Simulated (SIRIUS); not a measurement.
Consider Hf.

Input file:

```
{
  "control": {
    "processing_unit": "cpu",
    "std_evp_solver_name": "lapack",
    "gen_evp_solver_name": "lapack",
    "verbosity": 2,
    "print_forces": true,
    "ortho_rf": true,
    "use_second_variation": true,
    "rmt_max": 3.0,
    "num_bands_to_print": 24,
    "save_wf": true
  },
  "parameters": {
    "electronic_structure_method": "full_potential_lapwlo",
    "xc_functionals": ["XC_GGA_X_PBE", "XC_GGA_C_PBE"],
    "core_relativity": "dirac",
    "valence_relativity": "iora",
    "num_fv_states": 37,
    "smearing": "fermi_dirac",
    "smearing_width": 0.0018374661,
    "pw_cutoff": 20,
    "gk_cutoff": 3.47,
    "lmax_apw": 11,
    "lmax_rho": 8,
    "lmax_pot": 8,
    "num_mag_dims": 0,
    "auto_rmt": 0,
    "ngridk": [10, 10, 5],
    "shiftk": [0, 0, 0],
    "num_dft_iter": 80,
    "energy_tol": 1e-07,
    "density_tol": 1e-05,
    "use_symmetry": true
  },
  "settings": {"tol_ne": 1e-10},
  "iterative_solver": {"type": "exact"},
  "mixer": {"type": "anderson", "beta": 0.5, "max_history": 8},
  "unit_cell": {
    "lattice_vectors": [[6.0408875026, 0.0, 0.0], [-3.0204437513, 5.2315620387, 0.0], [0.0, 0.0, 9.5578567931]],
    "atom_types": ["Hf"],
    "atom_files": {"Hf": "Hf.json"},
    "atoms": {"Hf": [[0.6666666667, 0.3333333333, 0.75], [0.3333333333, 0.6666666667, 0.25]]}
  }
}
```

Launched as:

```sh
OMP_NUM_THREADS=1 sirius.scf --input=sirius_start.json --output=start.json
OMP_NUM_THREADS=1 sirius.scf --input=sirius.json --output=output.json --task=1
OMP_NUM_THREADS=1 sirius.scf --input=sirius_bands.json --output=bands_out.json --task=2
```

Below, planes, directions and counts refer to the conventional cell (a = 3.20 Å, b = 3.20 Å, c = 5.06 Å, α = 90.00°, β = 90.00°, γ = 120.00°).

Space group P6₃/mmc.

The calculation used Kohn-Sham DFT of a periodic cell, PBE, all-electron FP-LAPW in SIRIUS.

**Predict the electron density between the atoms.**

Hf–Hf (3.20 Å): ρ at the midpoint is about 0.19 e/Å³.

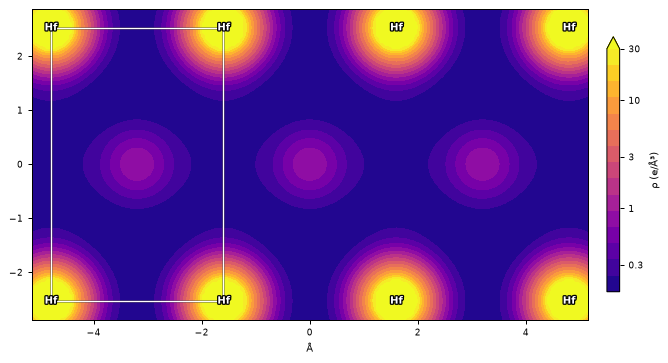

Computed electron density on the (100) plane of the conventional cell. Atoms just off the plane (Hf, 0.9 Å away) can leave unmarked features too.

Time and hardware: the PBE band structure behind this (2 atoms in its input) took 94 s of wall time on one thread of Arm Neoverse V1. The host was shared with other jobs, which can slow a run.
